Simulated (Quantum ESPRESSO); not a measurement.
# Electron–phonon coupling in Pt

Pt in the cubic space group Fm3̄m, with a = 3.916 Å. Computed with PBEsol in Quantum ESPRESSO: phonons by linear response on 4 × 4 × 4 wavevectors and couplings interpolated to a 32 × 32 × 32 mesh.

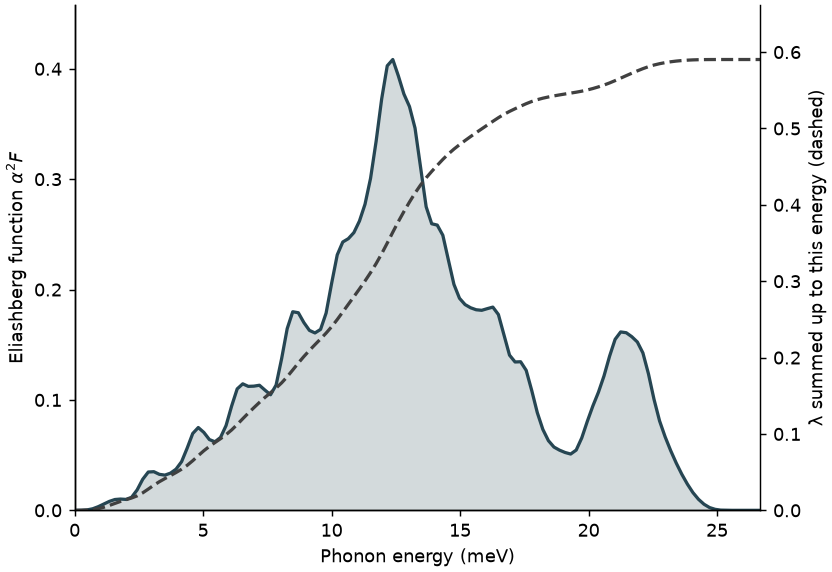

α²F counts the phonons at each energy, weighted by how strongly they scatter electrons at the Fermi level; λ is twice the integral of α²F(ω)/ω. The dashed line ends at λ = 0.58. Phonons under 11.2 meV supply half of it. The logarithmic mean of the phonon energies, weighted by the coupling, is 9.8 meV. The density of states at the Fermi level is 1.02 per eV, spin and cell.

Spin–orbit coupling is left out; with Pt in the crystal it can change these values noticeably.

Measured cost of this study's runs, whether or not they are used above (PBEsol, Pt, 1 atom, cutoff 1142.9 eV), all on 8 MPI ranks of Arm Neoverse V2, shared host:

| program | run | k-mesh | q-mesh | fine q-mesh | dense mesh | wall time |
| --- | --- | --- | --- | --- | --- | --- |
| Quantum ESPRESSO's pw.x | SCF | 12×12×12 | – | – | – | 2.5 s |
| Quantum ESPRESSO's ph.x | phonons by linear response | 12×12×12 | 4×4×4 | – | – | 8.1 min |
| Quantum ESPRESSO's epw.x | Eliashberg function and coupling | 8×8×8 | 4×4×4 | 16×16×16 | 32×32×32 | 7.5 min |

Each time is that of one step. Some steps read the files of earlier runs, which need not all be listed here.

[This study's Quantum ESPRESSO runs used version 7.5.]
